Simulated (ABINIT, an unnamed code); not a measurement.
# BeTe (F-43m): G0W0 with ABINIT, start to end, part 2 of 2

Aim: the G0W0 gap of BeTe (F-43m) on LDA, step by step.

ABINIT 10.8.3.22 (patched build); LDA and many-body steps on it, plane waves. Known limits of the many-body steps: not at the basis limit; exchange with frozen shells missing; no spin-orbit coupling; coarse k mesh.

So far. Step 2 (Ground state): The gap is indirect, with the least direct gap 1.83 eV higher. Step 3 (Bands along the symmetry lines): The gap is 1.775 eV, as in the run before at this level.

The database entry behind the starting cell differs from later determinations by our own check (an axis about 1.5 % short against later determinations), so it need not match the best structure at ambient conditions.

### Step 4. Empty states on the mesh, 4×4×4 mesh, 34 bands

Level of this step: DFT, LDA, plane waves, norm-conserving pseudopotentials (ABINIT).

The sums over transitions need many empty states on a uniform mesh; this step solves for them.

File run.abi:

```
acell 3*1.0 Angstrom
rprim 
  0.000000000000 2.770000000000 2.770000000000
  2.770000000000 0.000000000000 2.770000000000
  2.770000000000 2.770000000000 -0.000000000000
ntypat 2
znucl 4 52
natom 2
typat 1 2
xred 
  0.000000000000 0.000000000000 0.000000000000
  0.250000000000 0.250000000000 0.250000000000
pp_dirpath "pseudos"
pseudos "Be.upf, Te.upf"
ecut 38
ngkpt 4 4 4
nshiftk 1
shiftk 0 0 0
kptopt 1
chksymbreak 0
iscf -2
irdden 1
istwfk *1
nband 34
nbdbuf 4
tolwfr 1e-09
nstep 60
prtvol 0
indata_prefix "in"
outdata_prefix "out"
tmpdata_prefix "tmp"
```

Run with:

```console
> abinit run.abi > log
```

Numbers of over 12 decimals in the logs are rounded to 6 here.

Output:

```text
.Version 10.8.3.22 of ABINIT. v10.8.2 released Aug 2026.

 Symmetries : space group F-4 3 m (#216); Bravais cF (face-center cubic)
[... echo of the input left out ...]
== DATASET  1 ==================================================================
-   mpi_nproc: 1, omp_nthreads: -1 (-1 if OMP is not activated)

--- !DatasetInfo
iteration_state: {dtset: 1, }
dimensions: {natom: 2, nkpt: 8, mband: 34, nsppol: 1, nspinor: 1, nspden: 1, mpw: 3250, }
cutoff_energies: {ecut:  38.0, pawecutdg:  -1.0, }
electrons: {nelect:   2.00000000E+01, charge:   0.00000000E+00, occopt:   1.00000000E+00, tsmear:   1.00000000E-02, }

 Real(R)+Recip(G) space primitive vectors, cartesian coordinates (Bohr,Bohr^-1):
 R(1)=  0.0000000  5.2345414  5.2345414  G(1)= -0.0955194  0.0955194  0.0955194
 R(2)=  5.2345414  0.0000000  5.2345414  G(2)=  0.0955194 -0.0955194  0.0955194
 R(3)=  5.2345414  5.2345414  0.0000000  G(3)=  0.0955194  0.0955194 -0.0955194
 Unit cell volume ucvol=  2.8685730E+02 bohr^3
 Angles (23,13,12)=  6.00000000E+01  6.00000000E+01  6.00000000E+01 degrees

 getcut: wavevector=  0.0000  0.0000  0.0000  ngfft=  45  45  45
         ecut(hartree)=     38.000   => boxcut(ratio)=   2.14191

--- Pseudopotential description ------------------------------------------------
- Be Generated using ONCVPSP code by D. R. Hamann
-  4.00000   4.00000  180309                  znucl, zion, pspdat
12 -1012 1 -1 1358                            pspcod,pspxc,lmax,lloc,mmax
     nproj     2     2     0
  pspatm : epsatm=    2.74190561
         --- l  ekb(1:nproj) -->
             0   -6.571987   -2.339039
             1   -2.528806   -0.553493
 pspatm: atomic psp has been read  and splines computed

- Te Generated using ONCVPSP code by D. R. Hamann
- 52.00000  16.00000  180309                  znucl, zion, pspdat
12 -1012 2 -1 1278                            pspcod,pspxc,lmax,lloc,mmax
     nproj     2     2     2
  pspatm : epsatm=   36.15519577
         --- l  ekb(1:nproj) -->
             0    6.378114    0.800275
[...]
pspatm: atomic psp has been read  and splines computed

--------------------------------------------------------------------------------

================================================================================
 prteigrs : about to open file out_EIG
 Non-SCF case, kpt    1 (  0.00000  0.00000  0.00000), residuals and eigenvalues=
  6.57E-10  3.07E-10  5.26E-10  7.32E-10  4.62E-10  7.36E-10  4.20E-10  8.73E-11
  1.68E-10  5.56E-10  2.50E-10  4.64E-10  6.28E-10  3.15E-10  5.06E-10  1.57E-10
  4.02E-10  5.33E-11  1.91E-10  2.99E-10  3.11E-10  2.71E-10  5.17E-10  4.62E-10
[...]
1.75E-07  6.22E-05
 -3.4624E+00 -1.1684E+00 -1.1684E+00 -1.1684E+00 -1.1678E+00 -1.1678E+00
 -3.0130E-01  1.6453E-01  1.6453E-01  1.6453E-01  2.9684E-01  2.9684E-01
  2.9684E-01  3.1389E-01  4.7521E-01  5.5641E-01  5.5641E-01  5.8561E-01
  5.8561E-01  5.8561E-01  7.2372E-01  1.0647E+00  1.0647E+00  1.0647E+00
  1.1424E+00  1.1424E+00  1.1424E+00  1.2205E+00  1.2205E+00  1.2205E+00
  1.2516E+00  1.2516E+00  1.5035E+00  1.5038E+00
 prteigrs : prtvol=0 or 1, do not print more k-points.

--- !ResultsGS
iteration_state: {dtset: 1, }
comment   : Summary of ground state results
lattice_vectors:
- [  0.0000000,   5.2345414,   5.2345414, ]
- [  5.2345414,   0.0000000,   5.2345414, ]
- [  5.2345414,   5.2345414,  -0.0000000, ]
lattice_lengths: [   7.40276,    7.40276,    7.40276, ]
lattice_angles: [ 60.000,  60.000,  60.000, ] # degrees, (23, 13, 12)
lattice_volume:   2.8685730E+02
convergence: {deltae:  0.000E+00, res2:  0.000E+00, residm:  9.986E-10, diffor:  0.000E+00, }
etotal    :  -1.18488132E+02
entropy   :   0.00000000E+00
fermie    :   1.64525466E-01
cartesian_stress_tensor: null
pressure_GPa: null
xred      :
- [  0.0000E+00,   0.0000E+00,   0.0000E+00, Be]
- [  2.5000E-01,   2.5000E-01,   2.5000E-01, Te]
cartesian_forces: null
force_length_stats: {min: null, max: null, mean: null, }

 Integrated electronic density in atomic spheres:
 ------------------------------------------------
 Atom  Sphere_radius  Integrated_density
[...]
================================================================================

 ----iterations are completed or convergence reached----

 Mean square residual over all n,k,spin=   47.984E-11; max=  99.858E-11
 reduced coordinates (array xred) for    2 atoms
       0.000000000000      0.000000000000      0.000000000000
       0.250000000000      0.250000000000      0.250000000000

 cartesian coordinates (angstrom) at end:
    1      0.000000     0.000000     0.000000
    2      1.385000     1.385000     1.385000
 length scales=  1.889726125908  1.889726125908  1.889726125908 bohr
              =  1.000000000000  1.000000000000  1.000000000000 angstroms
 prteigrs : about to open file out_EIG
 Eigenvalues (hartree) for nkpt=   8  k points:
 kpt#   1, nband= 34, wtk=  0.01563, kpt=  0.0000  0.0000  0.0000 (reduced coord)
[...]
0.55641    0.58561    0.58561    0.58561    0.72372    1.06470    1.06470    1.06470
   1.14236    1.14236    1.14236    1.22050    1.22050    1.22050    1.25161    1.25161
   1.50353    1.50385
 prteigrs : prtvol=0 or 1, do not print more k-points.

== END DATASET(S) ==============================================================
================================================================================

 -outvars: echo values of variables after computation  --------
            nband          34
             nkpt           8
          spgroup         216
 [... the other variables as echoed above ...]

 Calculation completed.
```

This step gave:

- gap: 1.775 eV
- k of the valence top: 0, 0, 0
- k of the conduction bottom: 0.5, 0.5, 0
- least direct gap: 3.600 eV
- k points computed: 8
- lowest point of the top converged band, above the valence top: 27.35 eV

On this mesh the gap is 1.775 eV.

### Step 5. Screening, 4×4×4 mesh, 30 bands, screening to 98 eV

The RPA dielectric matrix is built and inverted for each q.

This step: RPA screening on LDA, plane waves, norm-conserving pseudopotentials.

Changes to run.abi since step 4:

```diff
@@ -20,10 +20,11 @@
 chksymbreak 0
-iscf -2
-irdden 1
 istwfk *1
-nband 34
-nbdbuf 4
-tolwfr 1e-09
-nstep 60
-prtvol 0
+occopt 1
+irdwfk 1
+optdriver 3
+nband 30
+ecuteps 3.6
+inclvkb 2
+awtr 1
+symchi 1
 indata_prefix "in"
```

Run with:

```console
> abinit run.abi > log
```

Output:

```text
.Version 10.8.3.22 of ABINIT. v10.8.2 released Aug 2026.

 Symmetries : space group F-4 3 m (#216); Bravais cF (face-center cubic)
[... echo of the input left out ...]
== DATASET  1 ==================================================================
-   mpi_nproc: 1, omp_nthreads: -1 (-1 if OMP is not activated)

--- !DatasetInfo
iteration_state: {dtset: 1, }
dimensions: {natom: 2, nkpt: 8, mband: 30, nsppol: 1, nspinor: 1, nspden: 1, mpw: 3250, }
cutoff_energies: {ecut:  38.0, pawecutdg:  -1.0, }
electrons: {nelect:   2.00000000E+01, charge:   0.00000000E+00, occopt:   1.00000000E+00, tsmear:   1.00000000E-02, }

 SCREENING: Calculation of the susceptibility and dielectric matrices

 Based on a program developped by R.W. Godby, V. Olevano, G. Onida, and L. Reining.
 Incorporated in ABINIT by V. Olevano, G.-M. Rignanese, and M. Torrent.
.Using double precision arithmetic ; gwpc =  8

[... cell and pseudopotentials left out ...]
--------------------------------------------------------------------------------

 ==== K-mesh for the wavefunctions ====
 Number of points in the irreducible wedge :     8
[... list of points left out ...]
 Together with 24 symmetry operations and time-reversal symmetry
 yields    64 points in the full Brillouin Zone.

 ==== Q-mesh for the screening function ====
 Number of points in the irreducible wedge :     8
[... list of points left out ...]
 Together with 24 symmetry operations and time-reversal symmetry
 yields    64 points in the full Brillouin Zone.

 setmesh: FFT mesh size selected  =    27x   27x   27
          total number of points  =        19683

 vcoul_init : cutoff-mode = AUXILIARY_FUNCTION
 q-points for optical limit:   1
     1)      0.000010    0.000020    0.000030

- screening: taking advantage of time-reversal symmetry
- Maximum band index for partially occupied states nbvw = 10
- Remaining bands to be divided among processors   nbcw = 20
- Number of bands treated by each node ~20

 Number of electrons calculated from density =   20.0000; Expected =   20.0000
 average of density, n =  0.069721
 r_s =    1.5072
 omega_plasma =   25.4705 [eV]

 calculating chi0 at frequencies [eV] :
  1    0.000000E+00    0.000000E+00
  2    0.000000E+00    2.547051E+01

--------------------------------------------------------------------------------
  q-point number  1        q = ( 0.000000, 0.000000, 0.000000) [r.l.u.]
--------------------------------------------------------------------------------
[... chi0 elements left out ...]
 For q-point:  0.000010 0.000020 0.000030
  dielectric constant =   9.2442
  dielectric constant without local fields =  10.5246

  Average fulfillment of the sum rule on Im[epsilon] for q-point    1 :     33.27  [%]
[... wings left out ...]
  q-point number  2        q = ( 0.250000, 0.000000, 0.000000) [r.l.u.]
--------------------------------------------------------------------------------
[... chi0 elements left out ...]
  Average fulfillment of the sum rule on Im[epsilon] for q-point    2 :     51.92  [%]

 [... 6 further q-points ...]
```

This step gave:

| Item | Value |
| --- | --- |
| ε∞ with local fields, on this mesh, along the program's q direction | 9.244 |
| the same without local fields | 10.52 |
| plasma frequency | 25.47 eV |
| plane waves in the screening matrix | 89 |

Local fields lower ε∞ by 12 %. On a Γ-centred mesh this coarse the value itself is usually too large, while a short band sum pulls it down.

### Step 6. Self-energy, 4×4×4 mesh, 30 bands, screening to 98 eV

The self-energy is evaluated for the states that the input lists, and the levels follow from it, in one-shot runs by the linearised quasiparticle equation.

This step: G0W0 on LDA, plane waves, norm-conserving pseudopotentials.

Changes to run.abi since step 5:

```diff
@@ -23,8 +23,17 @@
 irdwfk 1
-optdriver 3
+optdriver 4
 nband 30
+gwcalctyp 0
+ecutsigx 38
+symsigma 1
+nkptgw 2
+kptgw 
+  0.0000000000 0.0000000000 0.0000000000
+  0.5000000000 0.5000000000 0.0000000000
+bdgw 
+  8 13
+  9 12
 ecuteps 3.6
-inclvkb 2
-awtr 1
-symchi 1
+irdscr 1
+ppmodel 1
 indata_prefix "in"
```

Run with:

```console
> abinit run.abi > log
```

Output:

```text
.Version 10.8.3.22 of ABINIT. v10.8.2 released Aug 2026.

 Symmetries : space group F-4 3 m (#216); Bravais cF (face-center cubic)
[... echo of the input left out ...]
== DATASET  1 ==================================================================
-   mpi_nproc: 1, omp_nthreads: -1 (-1 if OMP is not activated)

--- !DatasetInfo
iteration_state: {dtset: 1, }
dimensions: {natom: 2, nkpt: 8, mband: 30, nsppol: 1, nspinor: 1, nspden: 1, mpw: 3250, }
cutoff_energies: {ecut:  38.0, pawecutdg:  -1.0, }
electrons: {nelect:   2.00000000E+01, charge:   0.00000000E+00, occopt:   1.00000000E+00, tsmear:   1.00000000E-02, }

 SIGMA: Calculation of the GW corrections

 Based on a program developped by R.W. Godby, V. Olevano, G. Onida, and L. Reining.
 Incorporated in ABINIT by V. Olevano, G.-M. Rignanese, and M. Torrent.
.Using double precision arithmetic ; gwpc =  8

[... cell and pseudopotentials left out ...]
--------------------------------------------------------------------------------

 ==== K-mesh for the wavefunctions ====
 Number of points in the irreducible wedge :     8
[... list of points left out ...]
 Together with 24 symmetry operations and time-reversal symmetry
 yields    64 points in the full Brillouin Zone.

 ==== Q-mesh for screening function ====
 Number of points in the irreducible wedge :     8
[... list of points left out ...]
 Together with 24 symmetry operations and time-reversal symmetry
 yields    64 points in the full Brillouin Zone.

 vcoul_init : cutoff-mode = AUXILIARY_FUNCTION
 q-points for optical limit:   1
     1)      0.000010    0.000020    0.000030
 setmesh: FFT mesh size selected  =    45x   45x   45
          total number of points  =        91125

 Number of electrons calculated from density =   20.0000; Expected =   20.0000
 average of density, n =  0.069721
 r_s =    1.5072
 omega_plasma =   25.4705 [eV]

 === KS Band Gaps ===
  >>>> For spin  1
   Minimum direct gap =   3.6005 [eV], located at k-point      :   0.0000  0.0000  0.0000
   Fundamental gap    =   1.7748 [eV], Top of valence bands at :   0.0000  0.0000  0.0000
                                       Bottom of conduction at :   0.5000  0.5000  0.0000
 SIGMA fundamental parameters:
 PLASMON POLE MODEL  1
 number of plane-waves for SigmaX                 3143
 number of plane-waves for SigmaC and W             89
 number of plane-waves for wavefunctions          3143
 number of bands                                    30
 number of independent spin polarizations            1
 number of spinorial components                      1
 number of k-points in IBZ                           8
 number of q-points in IBZ                           8
 number of symmetry operations                      24
 number of k-points in BZ                           64
 number of q-points in BZ                           64
 number of frequencies for dSigma/dE                 9
 frequency step for dSigma/dE [eV]                0.25
 number of omega for Sigma on real axis              0
 max omega for Sigma on real axis  [eV]           0.00
 zcut for avoiding poles [eV]                     0.10

 EPSILON^-1 parameters (SCR file):
 dimension of the eps^-1 matrix on file             89
 dimension of the eps^-1 matrix used                89
 number of plane-waves for wavefunctions          3143
 number of bands                                    30
 number of q-points in IBZ                           8
 number of frequencies                               2
 number of real frequencies                          1
 number of imag frequencies                          1

 matrix elements of self-energy operator (all in [eV])

 Perturbative Calculation

--- !SelfEnergy_ee
iteration_state: {dtset: 1, }
kpoint     : [   0.000,    0.000,    0.000, ]
spin       : 1
KS_gap     :    3.600
QP_gap     :    5.188
Delta_QP_KS:    1.587
data: !SigmaeeData |
     Band     E0 <VxcDFT>   SigX SigC(E0)      Z dSigC/dE  Sig(E)    E-E0       E
        8   4.477 -12.924 -15.485   2.015   0.810  -0.235 -13.367  -0.442   4.035
        9   4.477 -12.924 -15.485   2.015   0.810  -0.235 -13.367  -0.442   4.035
       10   4.477 -12.924 -15.485   2.015   0.810  -0.235 -13.367  -0.442   4.035
       11   8.077 -10.658  -5.759  -3.479   0.806  -0.240  -9.514   1.145   9.222
       12   8.077 -10.658  -5.759  -3.479   0.806  -0.240  -9.514   1.145   9.222
       13   8.077 -10.658  -5.759  -3.479   0.806  -0.240  -9.514   1.145   9.222

--- !SelfEnergy_ee
iteration_state: {dtset: 1, }
kpoint     : [   0.500,    0.500,    0.000, ]
spin       : 1
KS_gap     :    4.592
QP_gap     :    5.960
Delta_QP_KS:    1.368
data: !SigmaeeData |
     Band     E0 <VxcDFT>   SigX SigC(E0)      Z dSigC/dE  Sig(E)    E-E0       E
        9   1.660 -11.681 -14.969   2.580   0.792  -0.263 -12.242  -0.561   1.099
       10   1.660 -11.681 -14.969   2.580   0.792  -0.263 -12.242  -0.561   1.099
       11   6.252  -9.265  -4.980  -3.300   0.819  -0.221  -8.458   0.807   7.059
       12   7.107  -9.984  -5.491  -3.329   0.813  -0.230  -9.038   0.947   8.053

== END DATASET(S) ==============================================================
================================================================================

 -outvars: echo values of variables after computation  --------
           etotal      0.0000000000E+00
            nband          30
             nkpt           8
          spgroup         216
 [... the other variables as echoed above ...]

 Calculation completed.
```

Numbers from this step:

| Property | Result |
| --- | --- |
| G0W0 gap on the points computed | 3.024 eV |
| starting gap on the mesh | 1.775 eV |
| k of the valence top | 0, 0, 0 |
| k of the conduction bottom | 0.5, 0.5, 0 |
| Z at the valence top | 0.81 |
| Z at the conduction bottom | 0.819 |
| least direct G0W0 gap on the computed points | 5.187 eV |

The gap on the mesh goes from 1.77 eV to 3.02 eV, a correction of +1.25 eV.

Limits: finite bands, cutoff and mesh; exchange with frozen shells missing; no spin-orbit coupling; coarse k mesh. v1 is the top filled band, c1 the lowest empty one. The levels before and after the correction (eV, zero at the valence-band top of each column):

|  | conduction bottom | valence top |
| --- | --- | --- |
| Kohn-Sham | 1.77 | 0.00 |
| G0W0 | 3.02 | 0.00 |

|  | level | energy (eV) |
| --- | --- | --- |
| Kohn-Sham | Γ v3-v1 | 0.000 |
| Kohn-Sham | Γ c1-c3 | 3.600 |
| Kohn-Sham | (0.5 0.5 0) v2-v1 | -2.817 |
| Kohn-Sham | (0.5 0.5 0) c1 | 1.775 |
| Kohn-Sham | (0.5 0.5 0) c2 | 2.630 |
| G0W0 | Γ v3-v1 | 0.000 |
| G0W0 | Γ c1-c3 | 5.187 |
| G0W0 | (0.5 0.5 0) v2-v1 | -2.936 |
| G0W0 | (0.5 0.5 0) c1 | 3.024 |
| G0W0 | (0.5 0.5 0) c2 | 4.018 |

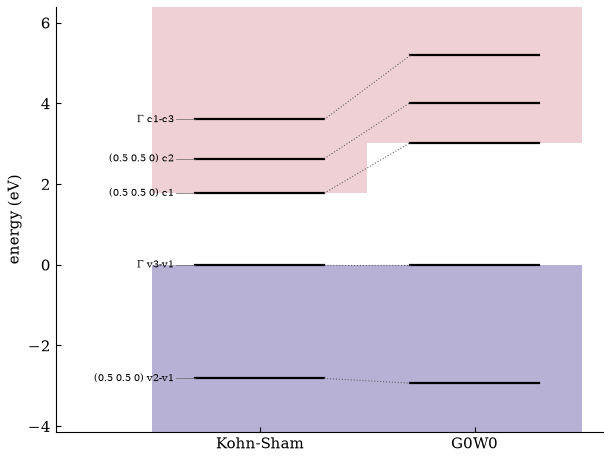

Levels before and after the correction. Shaded: valence and conduction bands.

### Step 8. What came out

```json
{"LDA gap": "1.77 eV, indirect", "G0W0 gap on the mesh": "3.02 eV", "GW settings": "4×4×4 mesh, 30 bands, screening to 98 eV, Godby-Needs plasmon pole", "known limits": "not at the basis limit; exchange with frozen shells missing; no spin-orbit coupling; coarse k mesh"}
```

What this shows: G0W0 moves the gap on the mesh from 1.77 eV to 3.02 eV (+1.25 eV), with Z of 0.81 and 0.82 at the edges. Local fields lower the RPA ε∞ on this mesh from 10.52 to 9.24; a Γ-centred mesh this coarse tends to raise both, most where the direct gap is narrow, while a short band sum lowers them. Only 2 of the mesh's irreducible points were corrected, so a valley elsewhere could overtake. The dearest step here is «bands along the symmetry lines». Bands and cutoff are finite, so the gap is not at the basis limit. The miss can reach some tenths of an eV and take either sign; the mesh is an error of its own. In the G0W0 run levels were corrected at 2 k points alone, so a gap called «on the mesh» is the least over those, and an edge elsewhere would be missed. The 4×4×4 mesh is coarse for this cell, which bears on the long-range parts of exchange and screening. The norm-conserving file of at least one element keeps a d shell over frozen s and p shells of the same row. Exchange with those shells is missing from the self-energy, an error of 0.3 to 0.9 eV in cases checked, whose sign depends on which edge lies on those atoms. The many-body steps are scalar-relativistic: spin-orbit coupling is not in them.

[Paths, hosts, dates, memory and timing lines, banners, echoed tables and standing remarks are left out of the program output.]

[Logs are printed without paths, hosts, clocks, repeated set-up lines and the standing remarks that a program may print on its own settings, such as how far it seeks lower states.]

[Runs of the session that timed out or met a known fault of the program may be left out.]

[Hosts, paths, dates, database ids (printed as entryN), source tags and the programs' standing remarks are cut or masked in the printed files.]

[G0W0 gaps are taken among the corrected bands and points alone; a level outside them can change the order at an edge.]

[Where the unnamed code stands beside ABINIT at settings called matched, ABINIT's density can come from a denser mesh and the files from another edition; pairs whose starting gaps differed by over 0.03 eV were left out, so agreement reads better than it is.]
